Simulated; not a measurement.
The crystal is SrHfO3 (P4mm).

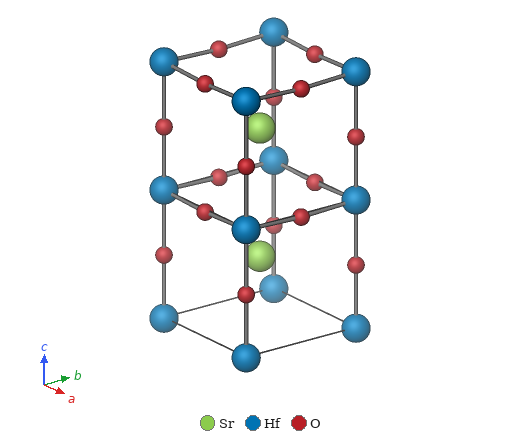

The structure (strontium green, hafnium blue, oxygen red). 1×1×2 cells are drawn. Some periodic images of atoms are drawn too.

```xyz
5
Lattice="4.1381 0.0000 0.0000 0.0000 4.1381 0.0000 0.0000 0.0000 4.1467" Properties=species:S:1:pos:R:3 pbc="T T T"
Sr    2.0691    2.0691    2.1348
Hf    0.0000    0.0000    4.1170
O     2.0691    0.0000    4.0440
O     0.0000    2.0691    4.0440
O     0.0000    0.0000    2.0150
```

The cell and positions are those that the Materials Project relaxed with its own functionals (PBE, PBE+U or r2SCAN), kept fixed. Spin-orbit coupling is left out unless a run names it.

Gaps computed with an electronic-structure code without a self-energy: LDA 3.61 eV, HSE06 5.33 eV and PBE0 6.09 eV.

**Question.** Estimate the G0W0@LDA gap with 4×4×4 mesh, 562 empty bands, screening to 230 eV, PAW set soft_1 files.

About 5.48 eV: on its mesh the run moves the gap from 3.61 eV by +1.87 eV. Among the scalar-relativistic levels given, HSE06 is nearest (−0.15 eV). Bands and cutoff are finite, so the gap is not at the basis limit. The miss can reach some tenths of an eV and take either sign; the mesh is an error of its own. The 4×4×4 mesh is coarse for this cell (its supercell is 17 Å along the shortest edge). The RPA ε∞ on it, from the LDA start, is 4.39; such meshes misread the long-range screening, most where the gap is narrow. The many-body steps are scalar-relativistic: spin-orbit coupling is not in them.

Wall times in the study that this comes from, which may hold more runs than are used here (SrHfO3, 5 atoms), all on 1 × NVIDIA H100 80GB HBM3 (shared by up to 6 runs) with 3 threads of AMD EPYC 7R13 (Zen 3), shared host:

| run | level | k-mesh | cutoff | empty bands | screening cutoff | frequencies | runs | wall time |
| --- | --- | --- | --- | --- | --- | --- | --- | --- |
| SCF and bands | LDA | 6×6×6 | 420 eV | – | – | – | 1 | 7.1 s |
| G0W0 | LDA | 4×4×4 | 420 eV to 930 eV | 74 to 562 | 60 eV to 230 eV | contour deformation; plasmon pole | 6 | 15 to 38 s each |
| SCF and bands | HSE06 | 4×4×4 | 420 eV | – | – | – | 1 | 21 s |
| SCF and bands | LDA, spin-orbit | 6×6×6 | 420 eV | – | – | – | 1 | 12 s |
| G0W0 | HSE06 | 4×4×4 | 420 eV | 261 | 138 eV | contour deformation | 1 | 47 s |
| SCF and optical response | LDA | 6×6×6 | 420 eV | – | – | – | 1 | 50 s |
| dielectric response | LDA | 6×6×6 | 420 eV | – | – | – | 1 | 38 s |
| G0W0 (altered settings) | LDA | 4×4×4 | 420 eV | 53 | 100 eV | contour deformation | 1 | 15 s |
| SCF and bands | PBE0 | 4×4×4 | 420 eV | – | – | – | 1 | 19 s |
| G0W0 | PBE0 | 4×4×4 | 420 eV | 261 | 138 eV | contour deformation | 1 | 51 s |

[Paths, hosts, dates, memory and timing lines, banners, echoed tables and standing remarks are left out of the program output.]

[Logs are printed without paths, hosts, clocks, repeated set-up lines and the standing remarks that a program may print on its own settings, such as how far it seeks lower states.]

[Runs of the session that timed out or met a known fault of the program may be left out.]

[Cells called generated may have been cut or substituted from an entry of the Crystallography Open Database or the Materials Project.]

[Hosts, paths, dates, database ids (printed as entryN), source tags and the programs' standing remarks are cut or masked in the printed files.]
